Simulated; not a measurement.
# C₆H₁₅ClHfO₃: single points with varied inputs

Aim: run C₆H₁₅ClHfO₃ under a spread of inputs, and see what each costs and gives.

Computed with an electronic-structure code, Gaussian basis. Level: the settings change from run to run.

## 1. The relaxed structure

An earlier PBE0-D4 in a triple-zeta def2 set relaxation fixed the geometry. Hf takes a core potential in def2 sets; no spin-orbit term is included.

SMILES `CC[O][Hf]([Cl])([O]CC)[O]CC`, 26 atoms, charge 0, spin multiplicity 1.

Atoms are counted from 1 here; the program's logs count them from 0.

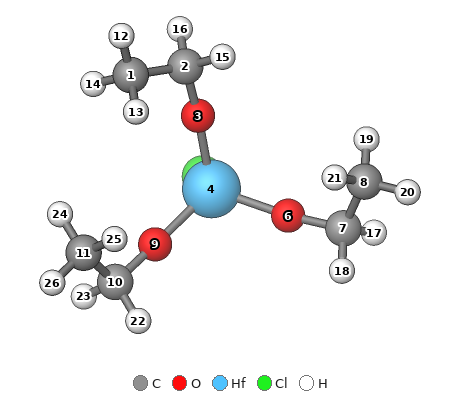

The geometry (carbon grey, oxygen red, hafnium blue, chlorine green, hydrogen white); atoms are numbered from 1 in the order of the file.

Coordinates:

```xyz
26
charge 0, multiplicity 1
C     0.7831    2.3438    1.8789
C     0.6832    2.5481    0.3836
O    -0.1685    1.6165   -0.2061
Hf   -1.2582    0.1846   -0.8451
Cl   -3.2691    1.0794   -1.7711
O    -0.3018   -0.7805   -2.1905
C     0.5958   -1.3804   -3.0707
C     1.9309   -0.6689   -3.0759
O    -1.6858   -0.9864    0.6036
C    -1.8282   -1.8203    1.7102
C    -0.9739   -1.3577    2.8698
H     1.4515    3.0865    2.3217
H     1.1736    1.3497    2.1082
H    -0.1990    2.4429    2.3467
H     1.6761    2.4661   -0.0764
H     0.3081    3.5551    0.1647
H     0.1601   -1.3719   -4.0772
H     0.7288   -2.4315   -2.7855
H     1.8093    0.3745   -3.3758
H     2.6184   -1.1503   -3.7760
H     2.3833   -0.6901   -2.0815
H    -1.5558   -2.8443    1.4253
H    -2.8849   -1.8373    2.0040
H    -1.2482   -0.3439    3.1701
H     0.0838   -1.3603    2.5952
H    -1.1064   -2.0193    3.7296
```

## 2. SPW92/def2-mTZVPP

This run has charge +1, multiplicity 2, a point charge of -1.00 e beside it.

Input file in.yaml:

```yaml
crystal:
  periodic: [false, false, false]
  atoms:
    - {symbol: C, position_ang: [0.783067, 2.343783, 1.878890]}
    - {symbol: C, position_ang: [0.683221, 2.548068, 0.383560]}
    - {symbol: O, position_ang: [-0.168538, 1.616536, -0.206093]}
    - {symbol: Hf, position_ang: [-1.258246, 0.184636, -0.845135]}
    - {symbol: Cl, position_ang: [-3.269092, 1.079424, -1.771078]}
    - {symbol: O, position_ang: [-0.301844, -0.780514, -2.190483]}
    - {symbol: C, position_ang: [0.595804, -1.380421, -3.070717]}
    - {symbol: C, position_ang: [1.930950, -0.668859, -3.075946]}
    - {symbol: O, position_ang: [-1.685773, -0.986357, 0.603629]}
    - {symbol: C, position_ang: [-1.828247, -1.820350, 1.710249]}
    - {symbol: C, position_ang: [-0.973871, -1.357657, 2.869844]}
    - {symbol: H, position_ang: [1.451452, 3.086485, 2.321718]}
    - {symbol: H, position_ang: [1.173574, 1.349657, 2.108184]}
    - {symbol: H, position_ang: [-0.199017, 2.442945, 2.346659]}
    - {symbol: H, position_ang: [1.676082, 2.466088, -0.076428]}
    - {symbol: H, position_ang: [0.308061, 3.555071, 0.164675]}
    - {symbol: H, position_ang: [0.160074, -1.371941, -4.077178]}
    - {symbol: H, position_ang: [0.728761, -2.431530, -2.785473]}
    - {symbol: H, position_ang: [1.809331, 0.374461, -3.375800]}
    - {symbol: H, position_ang: [2.618387, -1.150349, -3.776033]}
    - {symbol: H, position_ang: [2.383258, -0.690130, -2.081481]}
    - {symbol: H, position_ang: [-1.555752, -2.844349, 1.425299]}
    - {symbol: H, position_ang: [-2.884897, -1.837255, 2.003977]}
    - {symbol: H, position_ang: [-1.248212, -0.343872, 3.170074]}
    - {symbol: H, position_ang: [0.083800, -1.360276, 2.595225]}
    - {symbol: H, position_ang: [-1.106434, -2.019290, 3.729564]}
basis:
  gaussian: {orbitals: def2-mTZVPP, point_charges: [{charge: -1.00, position_ang: [7.341, -0.393, -0.478]}]}
total_charge: 1
magnetization: {spin_polarized: true, initial_magnetization: 1}
hamiltonian: {xc: {name: SPW92}}
output: {forces: true}
```

Launch:

```
$ dft run in.yaml --threads 11 --pin off --events-out ev --progress --plain --max-ram 174080MiB --backend cuda --devices 0, --max-vram 75GiB
```

Log (excerpt; [...] marks lines left out):

```text
Functional definition: SPW92
  name "SPW92"
  cite "Dirac, Proc. Camb. Phil. Soc. 26, 376 (1930) doi:10.1017/S0305004100016108"
  cite "Slater, Phys. Rev. 81, 385 (1951) doi:10.1103/PhysRev.81.385"
  cite "Perdew & Wang, Phys. Rev. B 45, 13244 (1992) doi:10.1103/PhysRevB.45.13244"
[...]
3017 factors; their error is unknown
[...]
mean field -26293.88302932 eV, -966.2823786935 hartree, gradient 2.9e-6 eV, S^2 0.751771; 10 other end points of the search recorded, 0 dependent functions left out
[...]
reference -26293.88308732 eV, -966.2823808250 hartree; 52, 51 occupied and 272, 273 virtual orbitals, 3017 factors
Total energy: -26293.88308732 eV, -966.2823808250 hartree
Atom 0 at     0.783067     2.343783     1.878890 Å, force     0.132508    -0.046453    -0.673933 eV/Å
Atom 1 at     0.683221     2.548068     0.383560 Å, force    -0.871029    -0.461095     1.007994 eV/Å
Atom 2 at    -0.168538     1.616536    -0.206093 Å, force     0.615619     0.573558     0.074278 eV/Å
Atom 3 at    -1.258246     0.184636    -0.845135 Å, force    -0.865221     0.492406    -0.235730 eV/Å
Atom 4 at    -3.269092     1.079424    -1.771078 Å, force     0.387087    -0.173515     0.202867 eV/Å
Atom 5 at    -0.301844    -0.780514    -2.190483 Å, force     0.592092    -0.596105    -0.484011 eV/Å
Atom 6 at     0.595804    -1.380421    -3.070717 Å, force     0.051711     1.196589    -0.185499 eV/Å
[...]
Atom 10 at    -0.973871    -1.357657     2.869844 Å, force    -0.279012    -0.311474    -0.571472 eV/Å
Atom 11 at     1.451452     3.086485     2.321718 Å, force     0.226817     0.177793     0.077541 eV/Å
Atom 12 at     1.173574     1.349657     2.108184 Å, force     0.179915    -0.320292     0.132246 eV/Å
Atom 13 at    -0.199017     2.442945     2.346659 Å, force    -0.384304     0.051534     0.095142 eV/Å
Atom 14 at     1.676082     2.466088    -0.076428 Å, force     0.498471    -0.075485    -0.322130 eV/Å
Atom 15 at     0.308061     3.555071     0.164675 Å, force    -0.073058     0.370038    -0.318624 eV/Å
Atom 16 at     0.160074    -1.371941    -4.077178 Å, force    -0.312408    -0.127317    -0.261544 eV/Å
Atom 17 at     0.728761    -2.431530    -2.785473 Å, force     0.087848    -0.514820     0.277446 eV/Å
Atom 18 at     1.809331     0.374461    -3.375800 Å, force    -0.161359     0.325022    -0.113907 eV/Å
Atom 19 at     2.618387    -1.150349    -3.776033 Å, force     0.177069    -0.220418    -0.136973 eV/Å
Atom 20 at     2.383258    -0.690130    -2.081481 Å, force     0.325998     0.005222     0.254917 eV/Å
Atom 21 at    -1.555752    -2.844349     1.425299 Å, force     0.052018    -0.463270    -0.260603 eV/Å
Atom 22 at    -2.884897    -1.837255     2.003977 Å, force    -0.469945    -0.125436    -0.062518 eV/Å
Atom 23 at    -1.248212    -0.343872     3.170074 Å, force    -0.122862     0.346953     0.075615 eV/Å
Atom 24 at     0.083800    -1.360276     2.595225 Å, force     0.370787    -0.003348    -0.043942 eV/Å
Atom 25 at    -1.106434    -2.019290     3.729564 Å, force    -0.030921    -0.196487     0.219431 eV/Å
Dipole moment:     1.412745    -0.408207     0.398131 e Å
```

Wall time 7.5 s (1 × H100 with 11 threads of AMD EPYC 7R13, shared host).

Largest force 1.410 eV/Å, ⟨S²⟩ 0.752.

## 3. wB97/def2-mTZVPP

Options: high accuracy.

Changes to in.yaml since step 2:

```diff
@@ -30,6 +30,4 @@
 basis:
-  gaussian: {orbitals: def2-mTZVPP, point_charges: [{charge: -1.00, position_ang: [7.341, -0.393, -0.478]}]}
-total_charge: 1
-magnetization: {spin_polarized: true, initial_magnetization: 1}
-hamiltonian: {xc: {name: SPW92}}
-output: {forces: true}
+  gaussian: {orbitals: def2-mTZVPP}
+hamiltonian: {xc: {name: wB97}}
+accuracy: high
```

Launched as before.

Log (excerpt; [...] marks lines left out):

```text
Functional definition: wB97
  name "wB97"
  cite "Chai & Head-Gordon, J. Chem. Phys. 128, 084106 (2008) doi:10.1063/1.2834918"
  cite "Becke, J. Chem. Phys. 107, 8554 (1997) doi:10.1063/1.475007"
[...]
  # The coefficients of nought are those of the uniform gas.
[...]
      + integral(e_c_pw_opposite_spin*poly(b97_u_opposite, 1, cos1, cos2, cos3, cos4))
7194 factors; integrals over basis functions are off by at most 3.3e-6 eV
1459 factors; integrals over basis functions are off by at most 1.0e-8 eV
[...]
mean field -26447.35473379 eV, -971.9223598059 hartree, gradient 2.5e-8 eV, S^2 0.000000; 0 other end points of the search recorded, 0 dependent functions left out
reference -26447.35473216 eV, -971.9223597460 hartree; 52, 52 occupied and 272, 272 virtual orbitals, 7194 factors
Total energy: -26447.35473216 eV, -971.9223597460 hartree
```

Run time: 9 s. Hardware: 1 × H100 with 11 threads of AMD EPYC 7R13, shared host; peak host memory 2.1 GiB.

## 4. PBE0/def2-mTZVPP

Set apart from the defaults: unrestricted orbitals, coordinates scaled by 0.92, a point charge of 0.50 e beside it, the search for lower states set to off.

Input file in.yaml:

```yaml
crystal:
  periodic: [false, false, false]
  atoms:
    - {symbol: C, position_ang: [0.720421, 2.156280, 1.728578]}
    - {symbol: C, position_ang: [0.628563, 2.344222, 0.352875]}
    - {symbol: O, position_ang: [-0.155055, 1.487213, -0.189606]}
    - {symbol: Hf, position_ang: [-1.157587, 0.169865, -0.777524]}
    - {symbol: Cl, position_ang: [-3.007564, 0.993070, -1.629392]}
    - {symbol: O, position_ang: [-0.277696, -0.718073, -2.015245]}
    - {symbol: C, position_ang: [0.548140, -1.269988, -2.825060]}
    - {symbol: C, position_ang: [1.776474, -0.615350, -2.829870]}
    - {symbol: O, position_ang: [-1.550911, -0.907448, 0.555339]}
    - {symbol: C, position_ang: [-1.681987, -1.674722, 1.573429]}
    - {symbol: C, position_ang: [-0.895961, -1.249044, 2.640256]}
    - {symbol: H, position_ang: [1.335336, 2.839566, 2.135981]}
    - {symbol: H, position_ang: [1.079688, 1.241685, 1.939529]}
    - {symbol: H, position_ang: [-0.183096, 2.247509, 2.158926]}
    - {symbol: H, position_ang: [1.541995, 2.268801, -0.070314]}
    - {symbol: H, position_ang: [0.283416, 3.270665, 0.151501]}
    - {symbol: H, position_ang: [0.147268, -1.262186, -3.751004]}
    - {symbol: H, position_ang: [0.670460, -2.237008, -2.562635]}
    - {symbol: H, position_ang: [1.664585, 0.344505, -3.105736]}
    - {symbol: H, position_ang: [2.408916, -1.058321, -3.473950]}
    - {symbol: H, position_ang: [2.192597, -0.634920, -1.914963]}
    - {symbol: H, position_ang: [-1.431292, -2.616801, 1.311275]}
    - {symbol: H, position_ang: [-2.654106, -1.690275, 1.843659]}
    - {symbol: H, position_ang: [-1.148355, -0.316362, 2.916468]}
    - {symbol: H, position_ang: [0.077096, -1.251454, 2.387607]}
    - {symbol: H, position_ang: [-1.017919, -1.857747, 3.431199]}
basis:
  gaussian: {orbitals: def2-mTZVPP, point_charges: [{charge: 0.50, position_ang: [5.229, -0.967, 0.082]}]}
magnetization: {spin_polarized: true, initial_magnetization: 0}
hamiltonian: {xc: {name: PBE0}}
scf: {lower_state_search: off}
output: {forces: true}
```

Launched as before.

Log:

```text
Functional definition: PBE0
  name "PBE0"
  cite "Adamo & Barone, J. Chem. Phys. 110, 6158 (1999) doi:10.1063/1.478522"
  cite "Perdew, Burke & Ernzerhof, Phys. Rev. Lett. 77, 3865 (1996) doi:10.1103/PhysRevLett.77.3865"
  parent pbe
  parameter a = 0.25
  parameter kappa = 0.804
  parameter beta = 0.06672455060314922
  exchange = (1 - a)*pbe_x(kappa = kappa, mu = beta*pi^2/3) + a*exact_x
  correlation = pbe_c(beta = beta)
these checks for a lower state are left out or cut short: stability, starts, cluster_reference, orbital_swaps, neighbouring_geometries, increment
3038 factors; integrals over basis functions are off by at most 1.3e-3 eV
mean field evaluation 1: about -26397.1972 eV, gradient 8.4e1 eV
mean field evaluation 2: about -26363.5654 eV, gradient 1.3e2 eV
mean field evaluation 4: about -26423.6366 eV, gradient 4.8e0 eV
mean field evaluation 8: about -26423.7460 eV, gradient 1.4e-1 eV
mean field evaluation 16: about -26423.7460 eV, gradient 2.6e-5 eV
mean field -26423.74603861 eV, -971.0547562607 hartree, gradient 1.6e-6 eV, S^2 0.000000; 0 other end points of the search recorded, 0 dependent functions left out
the calculation of the forces begins
reference -26423.74608331 eV, -971.0547579033 hartree; 52, 52 occupied and 272, 272 virtual orbitals, 3038 factors
Total energy: -26423.74608331 eV, -971.0547579033 hartree
Atom 0 at     0.720421     2.156280     1.728578 Å, force     0.348078     0.190026     1.050550 eV/Å
Atom 1 at     0.628563     2.344222     0.352875 Å, force     0.983003     1.333745    -0.023316 eV/Å
Atom 2 at    -0.155055     1.487213    -0.189606 Å, force     0.352384     1.049003    -0.431344 eV/Å
Atom 3 at    -1.157587     0.169865    -0.777524 Å, force    -3.184181     1.161434    -1.293706 eV/Å
Atom 4 at    -3.007564     0.993070    -1.629392 Å, force    -3.825078     1.708447    -1.770193 eV/Å
Atom 5 at    -0.277696    -0.718073    -2.015245 Å, force    -0.446582    -0.983562    -0.949480 eV/Å
Atom 6 at     0.548140    -1.269988    -2.825060 Å, force     0.336055    -1.198593    -1.094241 eV/Å
Atom 7 at     1.776474    -0.615350    -2.829870 Å, force     1.098404     0.258222    -0.329480 eV/Å
Atom 8 at    -1.550911    -0.907448     0.555339 Å, force    -0.849631    -0.567499     0.126319 eV/Å
Atom 9 at    -1.681987    -1.674722     1.573429 Å, force    -0.668530    -1.373876     0.859820 eV/Å
Atom 10 at    -0.895961    -1.249044     2.640256 Å, force     0.430473     0.010618     1.024100 eV/Å
Atom 11 at     1.335336     2.839566     2.135981 Å, force     2.304420     2.551139     1.733373 eV/Å
Atom 12 at     1.079688     1.241685     1.939529 Å, force     1.361860    -3.502257     0.929845 eV/Å
Atom 13 at    -0.183096     2.247509     2.158926 Å, force    -3.405434     0.334862     1.756565 eV/Å
Atom 14 at     1.541995     2.268801    -0.070314 Å, force     3.643429    -0.002375    -1.628582 eV/Å
Atom 15 at     0.283416     3.270665     0.151501 Å, force    -1.067682     3.732519    -0.767282 eV/Å
Atom 16 at     0.147268    -1.262186    -3.751004 Å, force    -1.382416    -0.206397    -3.695048 eV/Å
Atom 17 at     0.670460    -2.237008    -2.562635 Å, force     0.531687    -3.865149     0.736278 eV/Å
Atom 18 at     1.664585     0.344505    -3.105736 Å, force    -0.311418     3.703488    -1.052342 eV/Å
Atom 19 at     2.408916    -1.058321    -3.473950 Å, force     2.535457    -1.570341    -2.452871 eV/Å
Atom 20 at     2.192597    -0.634920    -1.914963 Å, force     1.652919    -0.020328     3.538421 eV/Å
Atom 21 at    -1.431292    -2.616801     1.311275 Å, force     0.789543    -3.782962    -0.828543 eV/Å
Atom 22 at    -2.654106    -1.690275     1.843659 Å, force    -3.753584    -0.326013     1.168839 eV/Å
Atom 23 at    -1.148355    -0.316362     2.916468 Å, force    -0.899279     3.564779     1.151980 eV/Å
Atom 24 at     0.077096    -1.251454     2.387607 Å, force     3.767336     0.016333    -0.870228 eV/Å
Atom 25 at    -1.017919    -1.857747     3.431199 Å, force    -0.347509    -2.216293     3.117231 eV/Å
Dipole moment:     0.465463    -0.204209     0.303761 e Å
Checks for a lower state left out: stability, starts, cluster_reference, orbital_swaps, neighbouring_geometries, increment
```

Run time: 2.7 s. Hardware: 1 × H100 with 11 threads of AMD EPYC 7R13, shared host.

Largest force 4.548 eV/Å, dipole 2.84 D, ⟨S²⟩ 0.000.

## 5. wB97M-V/x2c-TZVPPall

Options: high accuracy.

Input file in.yaml:

```yaml
crystal:
  periodic: [false, false, false]
  atoms:
    - {symbol: C, position_ang: [0.783067, 2.343783, 1.878890]}
    - {symbol: C, position_ang: [0.683221, 2.548068, 0.383560]}
    - {symbol: O, position_ang: [-0.168538, 1.616536, -0.206093]}
    - {symbol: Hf, position_ang: [-1.258246, 0.184636, -0.845135]}
    - {symbol: Cl, position_ang: [-3.269092, 1.079424, -1.771078]}
    - {symbol: O, position_ang: [-0.301844, -0.780514, -2.190483]}
    - {symbol: C, position_ang: [0.595804, -1.380421, -3.070717]}
    - {symbol: C, position_ang: [1.930950, -0.668859, -3.075946]}
    - {symbol: O, position_ang: [-1.685773, -0.986357, 0.603629]}
    - {symbol: C, position_ang: [-1.828247, -1.820350, 1.710249]}
    - {symbol: C, position_ang: [-0.973871, -1.357657, 2.869844]}
    - {symbol: H, position_ang: [1.451452, 3.086485, 2.321718]}
    - {symbol: H, position_ang: [1.173574, 1.349657, 2.108184]}
    - {symbol: H, position_ang: [-0.199017, 2.442945, 2.346659]}
    - {symbol: H, position_ang: [1.676082, 2.466088, -0.076428]}
    - {symbol: H, position_ang: [0.308061, 3.555071, 0.164675]}
    - {symbol: H, position_ang: [0.160074, -1.371941, -4.077178]}
    - {symbol: H, position_ang: [0.728761, -2.431530, -2.785473]}
    - {symbol: H, position_ang: [1.809331, 0.374461, -3.375800]}
    - {symbol: H, position_ang: [2.618387, -1.150349, -3.776033]}
    - {symbol: H, position_ang: [2.383258, -0.690130, -2.081481]}
    - {symbol: H, position_ang: [-1.555752, -2.844349, 1.425299]}
    - {symbol: H, position_ang: [-2.884897, -1.837255, 2.003977]}
    - {symbol: H, position_ang: [-1.248212, -0.343872, 3.170074]}
    - {symbol: H, position_ang: [0.083800, -1.360276, 2.595225]}
    - {symbol: H, position_ang: [-1.106434, -2.019290, 3.729564]}
basis:
  gaussian: {orbitals: x2c-TZVPPall}
hamiltonian: {xc: {name: wB97M-V}}
accuracy: high
```

Launched as before.

Log (excerpt; [...] marks lines left out):

```text
Functional definition: wB97M-V
  name "wB97M-V"
  cite "Mardirossian & Head-Gordon, J. Chem. Phys. 144, 214110 (2016) doi:10.1063/1.4952647"
  cite "Becke, J. Chem. Phys. 107, 8554 (1997) doi:10.1063/1.475007"
  cite "Vydrov & Van Voorhis, J. Chem. Phys. 133, 244103 (2010) doi:10.1063/1.3521275"
  # Of w^i u^j: cxij and so on, Table III.
[...]
  gx(w, u) = 1 - cx + cx01*u + cx10*w
  gss(w, u) = css00 + css04*u^4 + css10*w + css20*w^2 + css43*w^4*u^3
  gos(w, u) = cos00 + cos10*w + (cos20 + cos21*u)*w^2 + (cos60 + cos61*u)*w^6
[...]
      + integral(e_c_pw_mod_opposite_spin*gos(b97_w_opposite, b97_u_opposite)) + vv10(b, c)
11248 factors; integrals over basis functions are off by at most 8.4e-7 eV
1107 factors; integrals over basis functions are off by at most 2.4e-9 eV
[...]
mean field -435516.05922184 eV, -16004.9199730151 hartree, gradient 2.7e-8 eV, S^2 0.000000; 0 other end points of the search recorded, 0 dependent functions left out
reference -435516.05923216 eV, -16004.9199733944 hartree; 82, 82 occupied and 546, 546 virtual orbitals, 11248 factors
Total energy: -435516.05923216 eV, -16004.9199733944 hartree
Relativity: scalar
```

Run time: 20 s. Hardware: 1 × H100 with 11 threads of AMD EPYC 7R13, shared host; peak host memory 3.5 GiB.

## 6. PBE/def2-mTZVP

This run has density fitting with def2-universal-jkfit, D3(BJ) dispersion, the search for lower states set to light.

Changes to in.yaml since step 5:

```diff
@@ -30,4 +30,5 @@
 basis:
-  gaussian: {orbitals: x2c-TZVPPall}
-hamiltonian: {xc: {name: wB97M-V}}
-accuracy: high
+  gaussian: {orbitals: def2-mTZVP, fitting: {mean_field: def2-universal-jkfit}}
+hamiltonian: {xc: {name: PBE}, dispersion: d3bj}
+scf: {lower_state_search: light}
+output: {forces: true}
```

Same command.

Log (excerpt; [...] marks lines left out):

```text
Functional definition: PBE
  name "PBE"
  cite "Perdew, Burke & Ernzerhof, Phys. Rev. Lett. 77, 3865 (1996) doi:10.1103/PhysRevLett.77.3865"
  parent pbe
[...]
1306 factors; integrals over basis functions are off by at most 8.7e-1 eV
[...]
mean field -26428.62709145 eV, -971.2341316438 hartree, gradient 8.0e-5 eV, S^2 0.000000; 0 other end points of the search recorded, 0 dependent functions left out
[...]
reference -26428.62716734 eV, -971.2341344328 hartree; 52, 52 occupied and 237, 237 virtual orbitals, 1306 factors
Total energy: -26429.21852394 eV, -971.2558663871 hartree
Atom 0 at     0.783067     2.343783     1.878890 Å, force     0.011988     0.017252     0.000135 eV/Å
Atom 1 at     0.683221     2.548068     0.383560 Å, force     0.157752     0.137588     0.157430 eV/Å
Atom 2 at    -0.168538     1.616536    -0.206093 Å, force    -0.069571     0.021406    -0.115573 eV/Å
[...]
Atom 16 at     0.160074    -1.371941    -4.077178 Å, force    -0.093400    -0.018807    -0.256836 eV/Å
Atom 17 at     0.728761    -2.431530    -2.785473 Å, force     0.043602    -0.271436     0.041283 eV/Å
Atom 18 at     1.809331     0.374461    -3.375800 Å, force    -0.018055     0.231589    -0.067546 eV/Å
Atom 19 at     2.618387    -1.150349    -3.776033 Å, force     0.172116    -0.100822    -0.159193 eV/Å
Atom 20 at     2.383258    -0.690130    -2.081481 Å, force     0.107482    -0.002765     0.217234 eV/Å
Atom 21 at    -1.555752    -2.844349     1.425299 Å, force     0.050474    -0.266607    -0.044952 eV/Å
Atom 22 at    -2.884897    -1.837255     2.003977 Å, force    -0.255960    -0.028137     0.084498 eV/Å
Atom 23 at    -1.248212    -0.343872     3.170074 Å, force    -0.053187     0.221986     0.073073 eV/Å
Atom 24 at     0.083800    -1.360276     2.595225 Å, force     0.233965     0.002318    -0.051275 eV/Å
Atom 25 at    -1.106434    -2.019290     3.729564 Å, force    -0.020153    -0.144669     0.208714 eV/Å
Dipole moment:     0.720093    -0.250044     0.369295 e Å
```

Run time: 1.9 s. Hardware: 1 × H100 with 11 threads of AMD EPYC 7R13, shared host.

Largest force 0.327 eV/Å, dipole 4.07 D.

(Part 1 of 2 ends here.)
